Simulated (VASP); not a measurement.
Geometry relaxation of MnS (part 1 of 2)

System: MnS (I4/mmm, 4 atoms in the cell).
Method: Kohn-Sham DFT of a periodic cell, PBE, VASP PAW PBE potentials, recommended, spin-polarised (VASP 6.6.1).

The structure derives from an entry of the Crystallography Open Database.

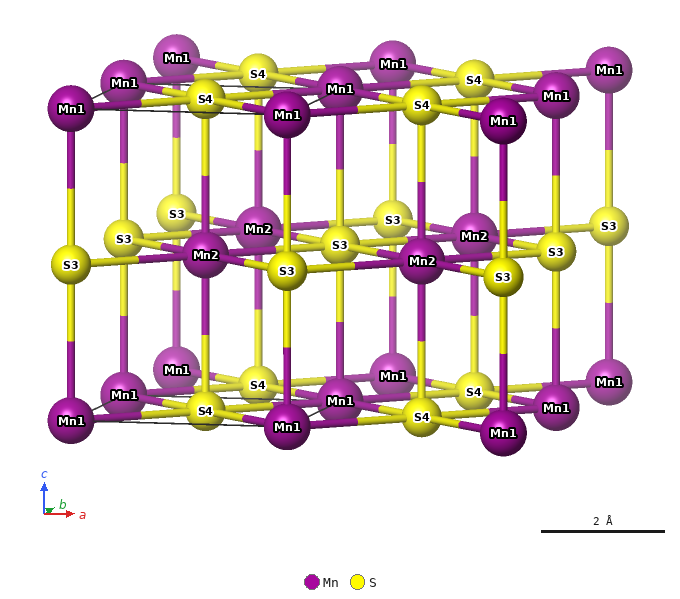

Fig. 1: The input geometry (ball-and-stick view of the cell of the calculation, repeated 2 × 2 × 1, seen slightly off an axis; atoms are numbered from 1 in the order of the input). Near neighbours in the crystal (not all of them lie inside the picture): Mn has 6 S at 2.56 to 2.57 Å; S has 6 Mn at 2.56 to 2.57 Å.

INCAR
```
SYSTEM = MnS
  PREC = Accurate
  ENCUT = 520
  EDIFF = 1E-7
  ISMEAR = 0
  SIGMA = 0.02
  LREAL = .FALSE.
  LASPH = .TRUE.
  NELM = 100
  ALGO = Normal
  ISIF = 3
  LWAVE = .FALSE.
  LCHARG = .FALSE.
  ISPIN = 2
  MAGMOM = 5 -5 0 0
  LORBIT = 11
  LMAXMIX = 4
  GGA = PE
  IBRION = 2
  NSW = 80
  EDIFFG = -0.002
  AMIX = 0.2
```

KPOINTS
```
regular mesh
0
G
  8 8 6
  0 0 0
```

POSCAR
```
MnS                                     
1.0
   -0.0000000000      2.5673202360     -2.5673202360
   -0.0000000000      2.5673202360      2.5673202360
    5.1243969153     -0.0000000000      0.0000000000
  Mn              S             
     2     2
Direct
     0.0000000000000000    0.0000000000000000    1.0000000000000000
     0.5000000000000000    0.5000000000000000    0.5000000000000000
     1.0000000000000000    0.0000000000000000    0.5000000000000000
     0.5000000000000000    0.5000000000000000    1.0000000000000000
```

Run as:
```bash
cat potpaw_PBE.64/Mn_pv/POTCAR potpaw_PBE.64/S/POTCAR > POTCAR
mpirun -np 1 vasp_std > vasp.out
```

OSZICAR
```
N       E                     dE             d eps       ncg     rms          rms(c)
DAV:   1     0.384724363281E+03    0.38472E+03   -0.21513E+04  5864   0.180E+03
DAV:   2     0.643701492391E+01   -0.37829E+03   -0.37355E+03  5555   0.486E+02
DAV:   3    -0.294476637008E+02   -0.35885E+02   -0.35094E+02  8123   0.135E+02
DAV:   4    -0.305363198143E+02   -0.10887E+01   -0.10841E+01  6402   0.228E+01
DAV:   5    -0.305593029680E+02   -0.22983E-01   -0.22976E-01  7118   0.387E+00    0.173E+01
DAV:   6    -0.286867070454E+02    0.18726E+01   -0.57812E+00  7323   0.229E+01    0.135E+01
DAV:   7    -0.282720156096E+02    0.41469E+00   -0.32673E+00  7693   0.158E+01    0.104E+01
DAV:   8    -0.282451880098E+02    0.26828E-01   -0.31797E-01  6230   0.611E+00    0.631E+00
DAV:   9    -0.282379472554E+02    0.72408E-02   -0.60467E-02  7614   0.239E+00    0.253E+00
DAV:  10    -0.282359654678E+02    0.19818E-02   -0.24799E-02  6185   0.208E+00    0.353E-01
DAV:  11    -0.282351615428E+02    0.80393E-03   -0.59904E-03  6785   0.432E-01    0.204E-01
DAV:  12    -0.282351139887E+02    0.47554E-04   -0.20636E-03  6451   0.557E-01    0.164E-01
DAV:  13    -0.282350969345E+02    0.17054E-04   -0.27256E-04  6664   0.101E-01    0.119E-01
DAV:  14    -0.282351132537E+02   -0.16319E-04   -0.80065E-05  6483   0.503E-02    0.574E-02
DAV:  15    -0.282351162129E+02   -0.29591E-05   -0.50522E-05  7002   0.616E-02    0.122E-02
DAV:  16    -0.282351170918E+02   -0.87897E-06   -0.63888E-06  6388   0.189E-02    0.807E-03
DAV:  17    -0.282351169262E+02    0.16559E-06   -0.99925E-07  6668   0.131E-02    0.329E-03
DAV:  18    -0.282351169788E+02   -0.52589E-07   -0.42100E-07  5810   0.439E-03
   1 F= -.28235117E+02 E0= -.28234966E+02  d E =-.282351E+02  mag=     0.0000
       N       E                     dE             d eps       ncg     rms          rms(c)
DAV:   1    -0.282351700067E+02   -0.53080E-04   -0.10332E-03  6017   0.419E-01    0.732E-02
DAV:   2    -0.282351321563E+02    0.37850E-04   -0.82049E-05  6164   0.122E-01    0.352E-02
DAV:   3    -0.282351205664E+02    0.11590E-04   -0.42628E-05  7172   0.713E-02    0.204E-02
DAV:   4    -0.282351179835E+02    0.25829E-05   -0.45088E-06  6493   0.129E-02    0.998E-03
DAV:   5    -0.282351168343E+02    0.11492E-05   -0.52782E-06  6619   0.186E-02    0.816E-03
DAV:   6    -0.282351168970E+02   -0.62698E-07   -0.75333E-07  6315   0.102E-02
   2 F= -.28235117E+02 E0= -.28234964E+02  d E =0.818463E-07  mag=     0.0000
```

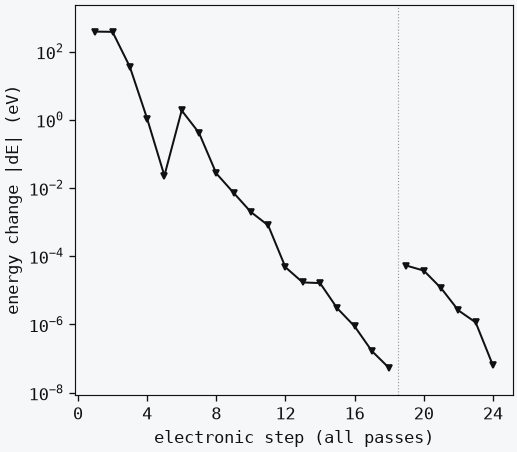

Fig. 2: Convergence of the self-consistent field: energy change |dE| against the electronic step. Each stretch between dotted lines is the SCF of one geometry step of a relaxation. The 2 ionic steps take 6 to 18 electronic steps each. The density is held fixed in the first few steps, and dE rises again when its update begins.

Parts of OUTCAR
```
SYSTEM = MnS
   PREC = Accurate
   ENCUT = 520
   EDIFF = 1E-7
   ISMEAR = 0
   LREAL = .FALSE.
   LASPH = .TRUE.
   NELM = 100
   ISIF = 3
   ISPIN = 2
   LORBIT = 11
   GGA = PE
   IBRION = 2
   NSW = 80
   EDIFFG = -0.002
   AMIX = 0.2

 ion  position               nearest neighbor table
   1  0.000  0.000  0.000-   3 2.56   3 2.56   4 2.57   4 2.57   4 2.57   4 2.57
   2  0.500  0.500  0.500-   4 2.56   4 2.56   3 2.57   3 2.57   3 2.57   3 2.57
   3  0.000  0.000  0.500-   1 2.56   1 2.56   2 2.57   2 2.57   2 2.57   2 2.57
   4  0.500  0.500  0.000-   2 2.56   2 2.56   1 2.57   1 2.57   1 2.57   1 2.57

  LATTYP: Found a simple tetragonal cell.
 ALAT       =     3.6307390967
 C/A-ratio  =     1.4113922204

  Lattice vectors:

 A1 = (   0.0000000000,   2.5673202360,  -2.5673202360)
 A2 = (   0.0000000000,   2.5673202360,   2.5673202360)
 A3 = (   5.1243969153,   0.0000000000,   0.0000000000)

Analysis of symmetry for initial positions (statically):
=====================================================================
 Subroutine PRICEL returns following result:

  LATTYP: Found a body centered tetragonal cell.
 ALAT       =     3.6307390967
 C/A-ratio  =     1.4113922204

  Lattice vectors:

 A1 = (  -2.5621984577,  -2.5673202360,   0.0000000000)
 A2 = (  -2.5621984577,   2.5673202360,   0.0000000000)
 A3 = (   2.5621984577,   0.0000000000,  -2.5673202360)

   2 primitive cells build up your supercell.

 Routine SETGRP: Setting up the symmetry group for a
 simple tetragonal supercell.

 Subroutine GETGRP returns: Found 16 space group operations
 (whereof 16 operations were pure point group operations)
 out of a pool of 16 trial point group operations.

The static configuration has the point symmetry D_4h.

Analysis of symmetry for dynamics (positions and initial velocities):
=====================================================================
 Subroutine PRICEL returns following result:

  LATTYP: Found a body centered tetragonal cell.
 ALAT       =     3.6307390967
 C/A-ratio  =     1.4113922204

  Lattice vectors:

 A1 = (  -2.5621984577,  -2.5673202360,   0.0000000000)
 A2 = (  -2.5621984577,   2.5673202360,   0.0000000000)
 A3 = (   2.5621984577,   0.0000000000,  -2.5673202360)

   2 primitive cells build up your supercell.

 Routine SETGRP: Setting up the symmetry group for a
 simple tetragonal supercell.

 Subroutine GETGRP returns: Found 16 space group operations
 (whereof 16 operations were pure point group operations)
 out of a pool of 16 trial point group operations.

The dynamic configuration has the point symmetry D_4h.

Analysis of structural, dynamic, and magnetic symmetry:
=====================================================================
 Subroutine PRICEL returns following result:

  LATTYP: Found a body centered tetragonal cell.
 ALAT       =     3.6307390967
 C/A-ratio  =     1.4113922204

  Lattice vectors:

 A1 = (  -2.5621984577,  -2.5673202360,   0.0000000000)
 A2 = (  -2.5621984577,   2.5673202360,   0.0000000000)
 A3 = (   2.5621984577,   0.0000000000,  -2.5673202360)

   2 primitive cells build up your supercell.

 Routine SETGRP: Setting up the symmetry group for a
 simple tetragonal supercell.

 Subroutine GETGRP returns: Found 16 space group operations
 (whereof 16 operations were pure point group operations)
 out of a pool of 16 trial point group operations.

The overall configuration has the point symmetry D_4h.

 Subroutine INISYM returns: Found 16 space group operations
 (whereof 16 operations are pure point group operations),
 and found     2 'primitive' translations

----------------------------------------------------------------------------------------

                                     Primitive cell

  volume of cell :      33.7756

  direct lattice vectors                    reciprocal lattice vectors
    -2.562198458 -2.567320236  0.000000000    -0.195144915 -0.194755603 -0.194755603
    -2.562198458  2.567320236  0.000000000    -0.195144915  0.194755603 -0.194755603
     2.562198458  0.000000000 -2.567320236     0.000000000  0.000000000 -0.389511205

  length of vectors
     3.627119261  3.627119261  3.627119261     0.337551518  0.337551518  0.389511205

  position of ions in fractional coordinates (direct lattice)
     0.000000000  0.000000000  0.000000000
     0.500000000  0.500000000  0.000000000

  ion indices of the primitive-cell ions
   primitive index   ion index
                 1           1
                 2           3

----------------------------------------------------------------------------------------

 KPOINTS: regular mesh

Automatic generation of k-mesh.
 Grid dimensions read from file:
 generate k-points for:    8    8    6

 Generating k-lattice:

  Cartesian coordinates                     Fractional coordinates (reciprocal lattice)
     0.000000000  0.024344450 -0.024344450     0.125000000  0.000000000  0.000000000
     0.000000000  0.024344450  0.024344450     0.000000000  0.125000000  0.000000000
     0.032524152  0.000000000  0.000000000     0.000000000  0.000000000  0.166666667

  Length of vectors
     0.034428252  0.034428252  0.032524152

  Shift w.r.t. Gamma in fractional coordinates (k-lattice)
     0.000000000  0.000000000  0.000000000

 Subroutine IBZKPT returns following result:
 ===========================================

 Found     60 irreducible k-points:

 Following reciprocal coordinates:
            Coordinates               Weight
  0.000000  0.000000  0.000000      1.000000
  0.125000  0.000000  0.000000      4.000000
  0.250000  0.000000  0.000000      4.000000
  0.375000  0.000000  0.000000      4.000000
  0.500000  0.000000  0.000000      2.000000
  0.125000  0.125000  0.000000      4.000000
  0.250000  0.125000  0.000000      8.000000
  0.375000  0.125000  0.000000      8.000000
  0.500000  0.125000  0.000000      4.000000
  0.250000  0.250000  0.000000      4.000000
  0.375000  0.250000  0.000000      8.000000
  0.500000  0.250000  0.000000      4.000000
  0.375000  0.375000  0.000000      4.000000
  0.500000  0.375000  0.000000      4.000000
  0.500000  0.500000  0.000000      1.000000
  0.000000  0.000000  0.166667      2.000000
  0.125000  0.000000  0.166667      8.000000
  0.250000  0.000000  0.166667      8.000000
  0.375000  0.000000  0.166667      8.000000
  0.500000  0.000000  0.166667      4.000000
  0.125000  0.125000  0.166667      8.000000
  0.250000  0.125000  0.166667     16.000000
  0.375000  0.125000  0.166667     16.000000
  0.500000  0.125000  0.166667      8.000000
 [... further k-points ...]
   k-points           NKPTS =     60   k-points in BZ     NKDIM =     60   number of bands    NBANDS=     23
   number of dos      NEDOS =    301   number of ions     NIONS =      4
   total plane-waves  NPLWV =  31360
   dimension x,y,z NGX =    28 NGY =   28 NGZ =   40
   dimension x,y,z NGXF=    56 NGYF=   56 NGZF=   80
   ions per type =               2   2
   NGX,Y,Z   is equivalent  to a cutoff of  12.82, 12.82, 12.98 a.u.
   NGXF,Y,Z  is equivalent  to a cutoff of  25.64, 25.64, 25.95 a.u.
 SYSTEM =  MnS
   PREC   = accura    normal or accurate (medium, high low for compatibility)
   ISTART =      0    job   : 0-new  1-cont  2-samecut
   ICHARG =      2    charge: 1-file 2-atom 10-const
   ISPIN  =      2    spin polarized calculation?
   LNONCOLLINEAR =      F non collinear calculations
   LSORBIT =      F    spin-orbit coupling
   LASPH  =      T    aspherical Exc in radial PAW
   ENCUT  =  520.0 eV  38.22 Ry    6.18 a.u.   6.75  6.75  9.53*2*pi/ulx,y,z
   NELM   =    100;   NELMIN=  2; NELMDL= -5     # of ELM steps
   EDIFF  = 0.1E-06   stopping-criterion for ELM
   LREAL  =      F    real-space projection
   EDIFFG = -.2E-02   stopping-criterion for IOM
   NSW    =     80    number of steps for IOM
   IBRION =      2    ionic relax: 0-MD 1-quasi-New 2-CG
   NFREE  =      1    steps in history (QN), initial steepest desc. (CG)
   ISIF   =      3    stress and relaxation
   ISYM   =      2    0-nonsym 1-usesym 2-fastsym
   POTIM  = 0.5000    time-step for ionic-motion
   TEBEG  =    0.0;   TEEND  =   0.0 temperature during run
   PSTRESS=    0.0 pullay stress
   NELECT =      38.0000    total number of electrons
   NUPDOWN=      -1.0000    fix difference up-down
   EMIN   =  10.00;   EMAX   =-10.00  energy-range for DOS
   EFERMI =   0.00;   METHOD = LEGACY
   ISMEAR =     0;   SIGMA  =   0.02  broadening in eV -4-tet -1-fermi 0-gaus
   EFERMI_NEDOS =   21; number of points for ismear=-14 and -15
   IALGO  =     38    algorithm
   IMIX   =      4    mixing-type and parameters
     AMIX     =   0.20;   BMIX     =  1.00
     AMIX_MAG =   0.80;   BMIX_MAG =  1.00
  volume/ion in A,a.u.               =      16.89       113.96
  Fermi-wavevector in a.u.,A,eV,Ry     =   1.351424  2.553822 24.848971  1.826348
  Thomas-Fermi vector in A             =   2.478847
   LORBIT       =     11    0 simple, 1 ext, 2 COOP (PROOUT), +10 PAW based schemes
   GGA     = PE    functional components
   LHFCALC =     F    Hartree Fock is set to
   AEXX    =    0.0000 exact exchange contribution
   IVDW    =     0    specifies the selected vdW correction
   LEPSILON=     F    determine dielectric tensor
   LRPA    =     F    only Hartree local field effects (RPA)
 conjugate gradient relaxation of ions
 spin polarized calculation
 Gauss-broadening in eV      SIGMA  =   0.02
  energy-cutoff  :      520.00
  volume of cell :       67.55
 maximum number of plane-waves:      1868
 NGX is ok and might be reduce to    28
   NGX = 13   NGY = 13   NGZ = 19

--------------------------------------- Ionic step        1  -------------------------------------------

 number of electron      37.9999957 magnetization       0.0000000

 number of electron      37.9999957 magnetization      -0.0000000

 Free energy of the ion-electron system (eV)
  ---------------------------------------------------
  ext. energy  EPLUGINS =         0.00000000
  ---------------------------------------------------
  free energy    TOTEN  =       -28.23511698 eV

  energy without entropy =      -28.23481545  energy(sigma->0) =      -28.23496622

------------------------ aborting loop because EDIFF is reached ----------------------------------------

  FORCE on cell =-STRESS in cart. coord.  units (eV):
  Direction    XX          YY          ZZ          XY          YZ          ZX
  --------------------------------------------------------------------------------------
  -------------------------------------------------------------------------------------
  Total       -0.0094242     -0.0085012     -0.0085012      0.0000000      0.0000000     -0.0000000
  in kB       -0.2235219     -0.2016302     -0.2016302      0.0000000      0.0000000     -0.0000000
  external PRESSURE =      -0.2089274 kB  Pullay stress =       0.0000000 kB

 VOLUME and BASIS-vectors are now :
 -----------------------------------------------------------------------------
  energy-cutoff  :      520.00
  volume of cell :       67.55
      direct lattice vectors                 reciprocal lattice vectors
     0.000000000  2.567320236 -2.567320236     0.000000000  0.194755603 -0.194755603
     0.000000000  2.567320236  2.567320236     0.000000000  0.194755603  0.194755603
     5.124396915  0.000000000  0.000000000     0.195144915  0.000000000  0.000000000

 POSITION                                       TOTAL-FORCE (eV/Angst)
```

Timing: the PBE cell relaxation behind this (4 atoms in its input) took 1.9 min of wall time on one MPI rank of Intel Xeon 6975P-C (Granite Rapids). The host was shared with other jobs.
